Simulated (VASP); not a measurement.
# Zr₂Fe: density of states

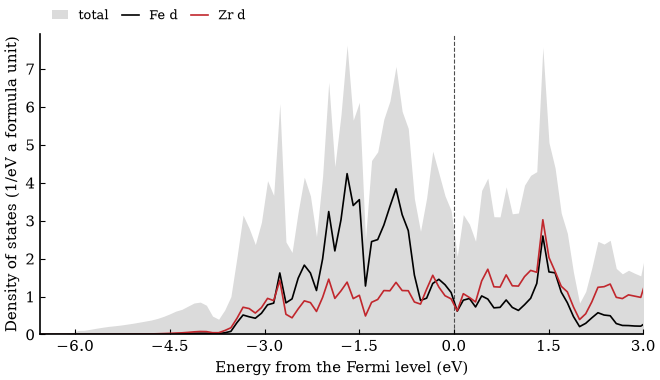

Zr₂Fe, tetragonal, space group I4/mcm (No. 140), a = 6.176 Å and c = 5.639 Å. A PBEsol calculation by VASP (7 × 7 × 7 k-points). The cell was relaxed with PBEsol. Zero is the Fermi level.

The density of states at the Fermi level is 2.5 per eV and formula unit; within 0.3 eV of it the states are a mix of Fe d (35 %) and Zr d (30 %). Free of electron–phonon enhancement, the electronic heat capacity that goes with it has γ = 5.9 mJ/(mol K²). From about −6.1 eV up to zero the filled states follow one another without a break and hold 16 electrons a formula unit; taken together they are a mix of Fe d (40 %) and Zr d (20 %). The run's other 16 electrons a formula unit lie deeper. The run allowed for magnetic moments and ended with none. Shares are parts of the total, and like the curves by orbital they count only what lies inside spheres round the atoms.

The run (VASP, SCF and DOS, PBEsol, spin-polarised, Zr2Fe, 6 atoms, k-mesh 7×7×7, cutoff 400 eV) took 52 s on 8 MPI ranks of Intel Xeon Platinum 8259CL at 2.50GHz (Skylake/Cascade Lake), shared host.
